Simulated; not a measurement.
**C₃H₁₁GaS: single points with varied inputs**

How do the results and run time of C₃H₁₁GaS respond when the settings are drawn wide?

Method: the settings change from run to run; program: unnamed code, Gaussian basis.

## (1) The geometry

The structure was relaxed beforehand with PBE0-D4 in a triple-zeta def2 set.

16 atoms, charge 0, spin multiplicity 1.

Atoms are counted from 1 here; the program's logs count them from 0.

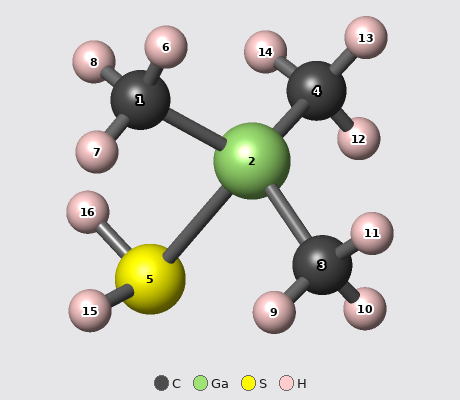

The structure; carbon dark grey, gallium green, sulfur yellow, hydrogen pink; atoms are numbered from 1 in the order of the file.

Coordinates:

```
C    -0.53310    1.28932   -1.35413
Ga    0.22943   -0.15474   -0.21762
C     2.00469    0.13122    0.62779
C    -0.45454   -2.00736   -0.43888
S    -1.20773    0.38511    2.00487
H    -0.07322    1.25640   -2.34710
H    -0.33921    2.28409   -0.94428
H    -1.61124    1.17767   -1.49674
H     2.13735    1.15845    0.97694
H     2.17231   -0.54503    1.46945
H     2.79361   -0.06291   -0.10582
H    -0.23630   -2.63169    0.43094
H     0.02910   -2.47498   -1.30239
H    -1.53187   -2.03274   -0.62197
H    -1.00978    1.71331    1.98187
H    -2.39252    0.49107    1.38128
```

## (2) wB97/aug-cc-pVTZ

Set apart from the defaults: the search for lower states set to light.

Contents of in.yaml:

```yaml
crystal:
  periodic: [false, false, false]
  atoms:
    - {symbol: C, position_ang: [-0.533103, 1.289317, -1.354131]}
    - {symbol: Ga, position_ang: [0.229429, -0.154738, -0.217622]}
    - {symbol: C, position_ang: [2.004686, 0.131222, 0.627785]}
    - {symbol: C, position_ang: [-0.454541, -2.007355, -0.438876]}
    - {symbol: S, position_ang: [-1.207730, 0.385110, 2.004866]}
    - {symbol: H, position_ang: [-0.073223, 1.256399, -2.347101]}
    - {symbol: H, position_ang: [-0.339213, 2.284094, -0.944277]}
    - {symbol: H, position_ang: [-1.611237, 1.177673, -1.496737]}
    - {symbol: H, position_ang: [2.137355, 1.158450, 0.976944]}
    - {symbol: H, position_ang: [2.172314, -0.545034, 1.469451]}
    - {symbol: H, position_ang: [2.793614, -0.062909, -0.105818]}
    - {symbol: H, position_ang: [-0.236295, -2.631693, 0.430935]}
    - {symbol: H, position_ang: [0.029105, -2.474980, -1.302391]}
    - {symbol: H, position_ang: [-1.531866, -2.032743, -0.621975]}
    - {symbol: H, position_ang: [-1.009775, 1.713315, 1.981870]}
    - {symbol: H, position_ang: [-2.392520, 0.491072, 1.381276]}
basis:
  gaussian: {orbitals: aug-cc-pVTZ}
hamiltonian: {xc: {name: wB97}}
scf: {lower_state_search: light}
```

Run with:

```sh
$ dft run in.yaml --threads 4 --pin off --events-out ev --progress --plain --max-ram 11315MiB
```

Log:

```text
Functional definition: wB97
  name "wB97"
  cite "Chai & Head-Gordon, J. Chem. Phys. 128, 084106 (2008) doi:10.1063/1.2834918"
  cite "Becke, J. Chem. Phys. 107, 8554 (1997) doi:10.1063/1.475007"
  parameter omega = 0.4/bohr
  parameter cx1 = 1.13116
  parameter cx2 = -2.74915
  parameter cx3 = 12.0900
  parameter cx4 = -5.71642
  parameter css1 = -2.55352
  parameter css2 = 11.8926
  parameter css3 = -26.9452
  parameter css4 = 17.0927
  parameter cos1 = 3.99051
  parameter cos2 = -17.0066
  parameter cos3 = 1.07292
  parameter cos4 = 8.88211
  # The coefficients of nought are those of the uniform gas.
  exchange = spin_sum(e_x_unif_sr(omega)*poly(b97_u_x, 1, cx1, cx2, cx3, cx4)) + exact_x_lr(omega)
  correlation = spin_sum(e_c_pw_same_spin*poly(b97_u_same, 1, css1, css2, css3, css4))
      + integral(e_c_pw_opposite_spin*poly(b97_u_opposite, 1, cos1, cos2, cos3, cos4))
2069 factors; their error is unknown
1134 factors; integrals over basis functions are off by at most 3.0e-5 eV
mean field evaluation 1: about -66501.2954 eV, gradient 6.4e1 eV
mean field evaluation 2: about -66506.2881 eV, gradient 4.6e1 eV
mean field evaluation 4: about -66510.6110 eV, gradient 2.3e0 eV
mean field evaluation 8: about -66510.6159 eV, gradient 9.3e-2 eV
mean field evaluation 16: about -66510.5540 eV, gradient 1.3e-4 eV
mean field -66510.55404358 eV, -2444.2177786290 hartree, gradient 1.2e-5 eV, S^2 0.000000; 0 other end points of the search recorded, 0 dependent functions left out
reference -66510.55402223 eV, -2444.2177778442 hartree; 38, 38 occupied and 462, 462 virtual orbitals, 2069 factors
Total energy: -66510.55402223 eV, -2444.2177778442 hartree
```

Wall time 19 s (4 threads of Intel Xeon Platinum 8488C, shared host); peak memory 2.7 GiB.

## (3) B97M-V/def2-TZVP

Options: charge -1, multiplicity 2.

in.yaml: that of step 2 with these lines changed.

```diff
@@ -20,4 +20,6 @@
 basis:
-  gaussian: {orbitals: aug-cc-pVTZ}
-hamiltonian: {xc: {name: wB97}}
-scf: {lower_state_search: light}
+  gaussian: {orbitals: def2-TZVP}
+total_charge: -1
+magnetization: {spin_polarized: true, initial_magnetization: 1}
+hamiltonian: {xc: {name: B97M-V}}
+output: {forces: true}
```

The command is unchanged.

Log:

```text
Functional definition: B97M-V
  name "B97M-V"
  cite "Mardirossian & Head-Gordon, J. Chem. Phys. 142, 074111 (2015) doi:10.1063/1.4907719"
  cite "Becke, J. Chem. Phys. 107, 8554 (1997) doi:10.1063/1.475007"
  cite "Vydrov & Van Voorhis, J. Chem. Phys. 133, 244103 (2010) doi:10.1063/1.3521275"
  # Of w^i u^j: cxij and so on, Table III.
  parameter cx00 = 1.000
  parameter cx01 = 1.308
  parameter cx02 = 1.901
  parameter cx10 = 0.416
  parameter cx11 = 3.070
  parameter css00 = 1.000
  parameter css02 = -1.855
  parameter css10 = -5.668
  parameter css32 = -20.497
  parameter css42 = -20.364
  parameter cos00 = 1.000
  parameter cos01 = 1.573
  parameter cos03 = -6.298
  parameter cos10 = 2.535
  parameter cos32 = -6.427
  parameter b = 6.0
  parameter c = 0.01
  gx(w, u) = cx00 + cx01*u + cx02*u^2 + (cx10 + cx11*u)*w
  gss(w, u) = css00 + css02*u^2 + css10*w + (css32*w^3 + css42*w^4)*u^2
  gos(w, u) = cos00 + cos01*u + cos03*u^3 + cos10*w + cos32*w^3*u^2
  exchange = spin_sum(e_x_unif_s*gx(b97_w, b97_u_x))
  correlation = spin_sum(e_c_pw_mod_same_spin*gss(b97_w, b97_u_same))
      + integral(e_c_pw_mod_opposite_spin*gos(b97_w_opposite, b97_u_opposite)) + vv10(b, c)
1653 factors; their error is unknown
mean field evaluation 1: about -66475.9539 eV, gradient 5.8e1 eV
mean field evaluation 2: about -66424.0312 eV, gradient 1.0e2 eV
mean field evaluation 4: about -66490.1104 eV, gradient 1.6e1 eV
mean field evaluation 8: about -66492.1302 eV, gradient 5.4e-1 eV
mean field evaluation 16: about -66492.1045 eV, gradient 1.0e-2 eV
mean field evaluation 32: about -66491.2623 eV, gradient 7.0e0 eV
mean field -66492.10446712 eV, -2443.5397691994 hartree, gradient 9.4e-6 eV, S^2 0.751099; 4 other end points of the search recorded, 0 dependent functions left out
the calculation of the forces begins
reference -66492.10454926 eV, -2443.5397722183 hartree; 39, 38 occupied and 205, 206 virtual orbitals, 1653 factors
Total energy: -66492.10454926 eV, -2443.5397722183 hartree
Atom 0 at    -0.533103     1.289317    -1.354131 Å, force     0.070261     0.005960    -0.173886 eV/Å
Atom 1 at     0.229429    -0.154738    -0.217622 Å, force    -0.094785     0.084951     0.039364 eV/Å
Atom 2 at     2.004686     0.131222     0.627785 Å, force     0.158411    -0.029582    -0.066997 eV/Å
Atom 3 at    -0.454541    -2.007355    -0.438876 Å, force     0.052326    -0.121939    -0.111376 eV/Å
Atom 4 at    -1.207730     0.385110     2.004866 Å, force     0.698464    -1.040222     0.529041 eV/Å
Atom 5 at    -0.073223     1.256399    -2.347101 Å, force     0.004199     0.006811    -0.022872 eV/Å
Atom 6 at    -0.339213     2.284094    -0.944277 Å, force    -0.039429     0.042676     0.090702 eV/Å
Atom 7 at    -1.611237     1.177673    -1.496737 Å, force    -0.077224     0.008901     0.074743 eV/Å
Atom 8 at     2.137355     1.158450     0.976944 Å, force    -0.061956     0.053858     0.066568 eV/Å
Atom 9 at     2.172314    -0.545034     1.469451 Å, force    -0.034096    -0.006115     0.070873 eV/Å
Atom 10 at     2.793614    -0.062909    -0.105818 Å, force     0.042362    -0.005641    -0.009541 eV/Å
Atom 11 at    -0.236295    -2.631693     0.430935 Å, force    -0.026379     0.002653     0.074109 eV/Å
Atom 12 at     0.029105    -2.474980    -1.302391 Å, force     0.008484    -0.033820    -0.024900 eV/Å
Atom 13 at    -1.531866    -2.032743    -0.621975 Å, force    -0.074966     0.041124     0.060507 eV/Å
Atom 14 at    -1.009775     1.713315     1.981870 Å, force     0.500040     1.209021     0.054573 eV/Å
Atom 15 at    -2.392520     0.491072     1.381276 Å, force    -1.125712    -0.218635    -0.650907 eV/Å
Dipole moment:     0.001828    -0.028516     0.055931 e Å
```

It took 24 s on 4 threads of Intel Xeon Platinum 8488C, shared host; peak memory 0.82 GiB.

Largest force 1.360 eV/Å, ⟨S²⟩ 0.751.

## (4) B97/x2c-TZVPPall

Set apart from the defaults: density fitting with cc-pVTZ-jkfit, high accuracy.

in.yaml: that of step 3 with these lines changed.

```diff
@@ -20,6 +20,5 @@
 basis:
-  gaussian: {orbitals: def2-TZVP}
-total_charge: -1
-magnetization: {spin_polarized: true, initial_magnetization: 1}
-hamiltonian: {xc: {name: B97M-V}}
+  gaussian: {orbitals: x2c-TZVPPall, fitting: {mean_field: cc-pVTZ-jkfit}}
+hamiltonian: {xc: {name: B97}}
+accuracy: high
 output: {forces: true}
```

Launched as before.

Log:

```text
Functional definition: B97
  name "B97"
  cite "Becke, J. Chem. Phys. 107, 8554 (1997) doi:10.1063/1.475007"
  parameter cx = 0.1943
  parameter cx0 = 0.8094
  parameter cx1 = 0.5073
  parameter cx2 = 0.7481
  parameter css0 = 0.1737
  parameter css1 = 2.3487
  parameter css2 = -2.4868
  parameter cos0 = 0.9454
  parameter cos1 = 0.7471
  parameter cos2 = -4.5961
  exchange = spin_sum(e_x_unif_s*poly(b97_u_x, cx0, cx1, cx2)) + cx*exact_x
  correlation = spin_sum(e_c_pw_same_spin*poly(b97_u_same, css0, css1, css2))
      + integral(e_c_pw_opposite_spin*poly(b97_u_opposite, cos0, cos1, cos2))
895 factors; integrals over basis functions are off by at most 1.3e0 eV
mean field evaluation 1: about -67030.8578 eV, gradient 9.2e1 eV
mean field evaluation 2: about -67019.7892 eV, gradient 1.1e2 eV
mean field evaluation 4: about -67049.2655 eV, gradient 5.2e0 eV
mean field evaluation 8: about -67049.3013 eV, gradient 4.7e-2 eV
mean field evaluation 16: about -67049.3013 eV, gradient 8.7e-6 eV
mean field -67049.30131485 eV, -2464.0163756719 hartree, gradient 2.3e-8 eV, S^2 0.000000; 0 other end points of the search recorded, 0 dependent functions left out
the calculation of the forces begins
reference -67049.30131786 eV, -2464.0163757827 hartree; 38, 38 occupied and 299, 299 virtual orbitals, 895 factors
Total energy: -67049.30131786 eV, -2464.0163757827 hartree
Relativity: scalar
Atom 0 at    -0.533103     1.289317    -1.354131 Å, force    -0.022843     0.060422    -0.070152 eV/Å
Atom 1 at     0.229429    -0.154738    -0.217622 Å, force     0.055758    -0.021110    -0.090213 eV/Å
Atom 2 at     2.004686     0.131222     0.627785 Å, force     0.089951     0.007571     0.026941 eV/Å
Atom 3 at    -0.454541    -2.007355    -0.438876 Å, force    -0.021989    -0.089191    -0.018997 eV/Å
Atom 4 at    -1.207730     0.385110     2.004866 Å, force    -0.072998     0.003878     0.159959 eV/Å
Atom 5 at    -0.073223     1.256399    -2.347101 Å, force     0.011777     0.000744    -0.028342 eV/Å
Atom 6 at    -0.339213     2.284094    -0.944277 Å, force     0.000842     0.025772     0.006210 eV/Å
Atom 7 at    -1.611237     1.177673    -1.496737 Å, force    -0.025551     0.002682    -0.005233 eV/Å
Atom 8 at     2.137355     1.158450     0.976944 Å, force     0.007628     0.024743     0.011537 eV/Å
Atom 9 at     2.172314    -0.545034     1.469451 Å, force     0.010419    -0.013999     0.022515 eV/Å
Atom 10 at     2.793614    -0.062909    -0.105818 Å, force     0.022943    -0.005636    -0.018421 eV/Å
Atom 11 at    -0.236295    -2.631693     0.430935 Å, force     0.001674    -0.020615     0.017520 eV/Å
Atom 12 at     0.029105    -2.474980    -1.302391 Å, force     0.013029    -0.013235    -0.023044 eV/Å
Atom 13 at    -1.531866    -2.032743    -0.621975 Å, force    -0.026313    -0.005998    -0.003727 eV/Å
Atom 14 at    -1.009775     1.713315     1.981870 Å, force    -0.002375     0.039197     0.015025 eV/Å
Atom 15 at    -2.392520     0.491072     1.381276 Å, force    -0.041952     0.004775    -0.001581 eV/Å
Dipole moment:    -0.341132     0.248224     0.282961 e Å
```

Run time: 23 s. Hardware: 4 threads of Intel Xeon Platinum 8488C, shared host; peak memory 1.2 GiB.

Largest force 0.176 eV/Å, dipole 2.44 D.

## (5) PBE-QIDH/ANO-RCC-VTZP

This run has atoms shaken by 0.15 Å, density fitting with def2-universal-jkfit.

Contents of in.yaml:

```yaml
crystal:
  periodic: [false, false, false]
  atoms:
    - {symbol: C, position_ang: [-0.588117, 1.362314, -1.464018]}
    - {symbol: Ga, position_ang: [0.447810, -0.470912, -0.276002]}
    - {symbol: C, position_ang: [1.702657, 0.265022, 0.808386]}
    - {symbol: C, position_ang: [-0.232333, -1.873456, -0.360803]}
    - {symbol: S, position_ang: [-1.036396, 0.165393, 1.861681]}
    - {symbol: H, position_ang: [-0.063720, 1.168013, -2.206850]}
    - {symbol: H, position_ang: [-0.160509, 2.085018, -0.809142]}
    - {symbol: H, position_ang: [-1.838248, 1.159543, -1.797855]}
    - {symbol: H, position_ang: [2.278254, 1.194043, 1.079366]}
    - {symbol: H, position_ang: [2.343452, -0.667817, 1.304582]}
    - {symbol: H, position_ang: [3.047092, -0.259470, -0.112396]}
    - {symbol: H, position_ang: [-0.138785, -2.881563, 0.430821]}
    - {symbol: H, position_ang: [0.034585, -2.366016, -1.298503]}
    - {symbol: H, position_ang: [-1.329691, -1.901027, -0.861062]}
    - {symbol: H, position_ang: [-0.809965, 1.472140, 2.068437]}
    - {symbol: H, position_ang: [-2.359091, 0.356661, 1.187453]}
basis:
  gaussian: {orbitals: ANO-RCC-VTZP, fitting: {mean_field: def2-universal-jkfit}}
hamiltonian: {xc: {name: PBE-QIDH}}
output: {forces: true}
```

Same command.

Log:

```text
Functional definition: PBE-QIDH
  name "PBE-QIDH"
  cite "Brémond, Sancho-García, Pérez-Jiménez & Adamo, J. Chem. Phys. 141, 031101 (2014) doi:10.1063/1.4890314"
  cite "Perdew, Burke & Ernzerhof, Phys. Rev. Lett. 77, 3865 (1996) doi:10.1103/PhysRevLett.77.3865"
  parameter a = 3^(-1/3)
  parameter c = 1/3
  exchange = (1 - a)*pbe_x + a*exact_x
  correlation = (1 - c)*pbe_c + c*(mp2_os + mp2_ss)
817 factors; integrals over basis functions are off by at most 6.1e-1 eV
mean field evaluation 1: about -66998.5257 eV, gradient 5.8e1 eV
mean field evaluation 2: about -66998.5253 eV, gradient 5.8e1 eV
mean field evaluation 4: about -67006.8630 eV, gradient 5.8e0 eV
mean field evaluation 8: about -67006.9504 eV, gradient 9.7e-2 eV
mean field evaluation 16: about -67006.9508 eV, gradient 1.0e-4 eV
mean field -67006.95081688 eV, -2462.4600235777 hartree, gradient 9.9e-6 eV, S^2 0.000000; 0 other end points of the search recorded, 0 dependent functions left out
17 core orbitals not correlated: weight in the atoms' cores, before any rotation towards them, 1.000 or more for the frozen orbitals, at most 0.000 for the correlated occupied ones
reference -67006.95084620 eV, -2462.4600246551 hartree; 21, 21 occupied and 283, 283 virtual orbitals, 817 factors
second order -39.43048291 eV of doubles, -0.00000000 eV of singles
the calculation of the forces begins
Total energy: -67020.09434050 eV, -2462.9430391618 hartree
Relativity: scalar
Atom 0 at    -0.588117     1.362314    -1.464018 Å, force    -6.591290    -2.699373     5.964898 eV/Å
Atom 1 at     0.447810    -0.470912    -0.276002 Å, force     2.288397    14.315236    -0.740568 eV/Å
Atom 2 at     1.702657     0.265022     0.808386 Å, force     8.587600    -2.514077     0.405767 eV/Å
Atom 3 at    -0.232333    -1.873456    -0.360803 Å, force    -8.223037   -16.682030    -1.419476 eV/Å
Atom 4 at    -1.036396     0.165393     1.861681 Å, force    -3.133462     0.493755    -0.694437 eV/Å
Atom 5 at    -0.063720     1.168013    -2.206850 Å, force     4.642439    -0.948611    -7.283877 eV/Å
Atom 6 at    -0.160509     2.085018    -0.809142 Å, force    -0.757389     0.964628     0.185444 eV/Å
Atom 7 at    -1.838248     1.159543    -1.797855 Å, force     4.114622     1.145445     1.692794 eV/Å
Atom 8 at     2.278254     1.194043     1.079366 Å, force    -1.230351    -0.866501    -0.361529 eV/Å
Atom 9 at     2.343452    -0.667817     1.304582 Å, force    -2.016870     2.330626    -0.010667 eV/Å
Atom 10 at     3.047092    -0.259470    -0.112396 Å, force    -2.836737     1.319739     1.138770 eV/Å
Atom 11 at    -0.138785    -2.881563     0.430821 Å, force    -0.389536     3.325358    -2.215141 eV/Å
Atom 12 at     0.034585    -2.366016    -1.298503 Å, force     1.150098    -0.327927    -0.142055 eV/Å
Atom 13 at    -1.329691    -1.901027    -0.861062 Å, force     1.890880     0.511681     2.238977 eV/Å
Atom 14 at    -0.809965     1.472140     2.068437 Å, force    -0.180661    -0.175890    -0.189130 eV/Å
Atom 15 at    -2.359091     0.356661     1.187453 Å, force     2.685295    -0.192060     1.430230 eV/Å
Dipole moment:    -0.053144    -0.303802     0.227686 e Å
```

It took 29 s on 4 threads of Intel Xeon Platinum 8488C, shared host; peak memory 1.2 GiB.

Largest force 18.653 eV/Å, dipole 1.84 D.

## (6) r2SCAN0/cc-pVTZ-DK

This run has charge +1, multiplicity 2, restricted open-shell orbitals, relativity set to none.

Contents of in.yaml:

```yaml
crystal:
  periodic: [false, false, false]
  atoms:
    - {symbol: C, position_ang: [-0.533103, 1.289317, -1.354131]}
    - {symbol: Ga, position_ang: [0.229429, -0.154738, -0.217622]}
    - {symbol: C, position_ang: [2.004686, 0.131222, 0.627785]}
    - {symbol: C, position_ang: [-0.454541, -2.007355, -0.438876]}
    - {symbol: S, position_ang: [-1.207730, 0.385110, 2.004866]}
    - {symbol: H, position_ang: [-0.073223, 1.256399, -2.347101]}
    - {symbol: H, position_ang: [-0.339213, 2.284094, -0.944277]}
    - {symbol: H, position_ang: [-1.611237, 1.177673, -1.496737]}
    - {symbol: H, position_ang: [2.137355, 1.158450, 0.976944]}
    - {symbol: H, position_ang: [2.172314, -0.545034, 1.469451]}
    - {symbol: H, position_ang: [2.793614, -0.062909, -0.105818]}
    - {symbol: H, position_ang: [-0.236295, -2.631693, 0.430935]}
    - {symbol: H, position_ang: [0.029105, -2.474980, -1.302391]}
    - {symbol: H, position_ang: [-1.531866, -2.032743, -0.621975]}
    - {symbol: H, position_ang: [-1.009775, 1.713315, 1.981870]}
    - {symbol: H, position_ang: [-2.392520, 0.491072, 1.381276]}
basis:
  gaussian: {orbitals: cc-pVTZ-DK}
total_charge: 1
magnetization: {spin_polarized: false, initial_magnetization: 1}
hamiltonian: {xc: {name: r2SCAN0}, pseudopotentials: {relativity: none}}
```

The command is unchanged.

Log:

```text
Functional definition: r2SCAN0
  name "r2SCAN0"
  cite "Bursch, Neugebauer, Ehlert & Grimme, J. Chem. Phys. 156, 134105 (2022) doi:10.1063/5.0086040"
  cite "Furness, Kaplan, Ning, Perdew & Sun, J. Phys. Chem. Lett. 11, 8208 (2020) doi:10.1021/acs.jpclett.0c02405"
  cite "Furness, Kaplan, Ning, Perdew & Sun, J. Phys. Chem. Lett. 11, 9248 (2020) doi:10.1021/acs.jpclett.0c03077"
  parent r2scan
  parameter a = 0.25
  parameter k0 = 0.174
  parameter k1 = 0.065
  parameter a1 = 4.9479
  exchange = (1 - a)*r2scan_x(k0 = k0, k1 = k1, a1 = a1) + a*exact_x
  correlation = r2scan_c
1882 factors; their error is unknown
mean field evaluation 1: about -66166.1114 eV, gradient 9.5e1 eV
mean field evaluation 2: about -66077.5333 eV, gradient 1.5e2 eV
mean field evaluation 4: about -66187.8992 eV, gradient 2.0e1 eV
mean field evaluation 8: about -66188.5938 eV, gradient 1.1e1 eV
mean field evaluation 16: about -66188.9909 eV, gradient 1.5e-1 eV
mean field evaluation 32: about -66189.2211 eV, gradient 4.8e-2 eV
mean field evaluation 64: about -66165.5466 eV, gradient 7.8e1 eV
mean field evaluation 96: about -66188.7591 eV, gradient 1.1e1 eV
mean field -66189.22117326 eV, -2432.4090134517 hartree, gradient 3.1e-6 eV, S^2 0.750000; 12 other end points of the search recorded, 0 dependent functions left out
reference -66189.22118679 eV, -2432.4090139490 hartree; 38, 37 occupied and 283, 284 virtual orbitals, 1882 factors
WARN: the results are in doubt because the basis set is contracted for relativity, which is off
Total energy: -66189.22118679 eV, -2432.4090139490 hartree
In doubt: the basis set is contracted for relativity, which is off
```

It took 78 s on 4 threads of Intel Xeon Platinum 8488C, shared host; peak memory 1.9 GiB.

[end of part 1 of 2]
